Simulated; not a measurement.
# Sn: the cost of one run

Program: an electronic-structure code. Level of theory: DFT PBEsol, scalar-relativistic, plane waves, PAW. These are calculated values, not measurements.

5 further runs of the same task are left out: 2 that didn't finish, 3 set aside as unsound or not needed. Runs told in other sessions of the task aren't counted.

### 1 The structure to begin with

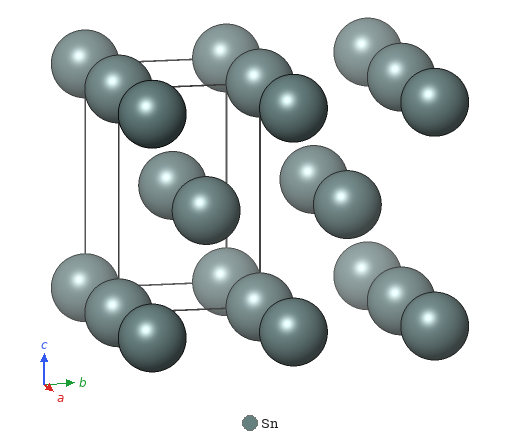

The starting structure, seen slightly off an axis (tin teal). 2×2×1 cells are drawn. Atoms on the faces are drawn again on the opposite ones. The cell drawn here is the conventional one.

Structure file:

```
Sn
1.0
    -1.61733    1.61733    2.53388
     1.61733   -1.61733    2.53388
     1.61733    1.61733   -2.53388
Sn
1
Direct
  0.00000 0.00000 0.00000
```

It is the result of an earlier relaxation at this level (volume 26.51 Å³/atom; gap on the mesh: none (metal)).

### 2 The bulk in the cell of the plane

input.yaml

```yaml
crystal:
  lattice:
    - [3.4135078666, 0.0, 0.0]
    - [-1.1842470677, 5.5835077105, 0.0]
    - [-1.5325849781, 2.4858053557, 1.3910200488]
  atoms:
    - { symbol: Sn, position: [0.0, 0.0, 0.0] }
basis:
  ecutwfc: 420
kpoints:
  mp_grid: { grid: [10, 6, 24] }
hamiltonian:
  xc: pbesol
scf:
  occupations: { method: gaussian, width: 0.1 }
output:
  forces: true
  stress: true
  eigenvalues: true
```

Launch:

```sh
$ dft run input.yaml --threads 2 --pin off --max-ram 5120MiB --backend cpu --events-out ev --progress --plain --runs-dir out
```

Q: Estimate wall time and peak memory on 2 threads of Arm Neoverse V2, shared host.

About 5.4 s, with a peak of 0.48 GiB.
